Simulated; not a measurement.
# Vibrational modes of CO₂

CO₂, orthorhombic, space group Cmce (No. 64), a = 5.132 Å, b = 4.639 Å and c = 6.192 Å. The arrows show how the atoms move in three of the vibrations at the zone centre; half a period later all arrows turn round. Modes computed with LDA by linear response (a plane-wave cutoff of 1143 eV and 8 × 8 × 4 k-points).

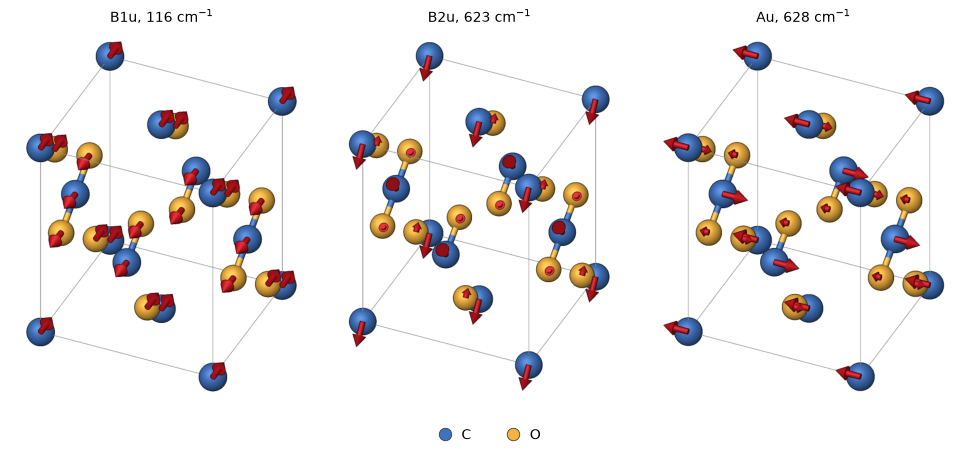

- The B1u mode at 116 cm⁻¹: O has 73 % of the kinetic energy.
- The B2u mode at 623 cm⁻¹: C has 72 % of the kinetic energy. It absorbs infrared light.
- The Au mode at 628 cm⁻¹: C has 73 % of the kinetic energy.
- For polar vibrations these are the transverse frequencies; the longitudinal partner, which the crystal's own electric field lifts, lies higher.

The run says nothing on whether this crystal structure is the stable one.

Measured cost: 3.3 min on 16 threads of Intel Xeon 6975P-C (Granite Rapids), shared host (DFPT phonons and Raman tensors, LDA, CO2, 6 atoms, k-mesh 8×8×4, cutoff 1142.9 eV).
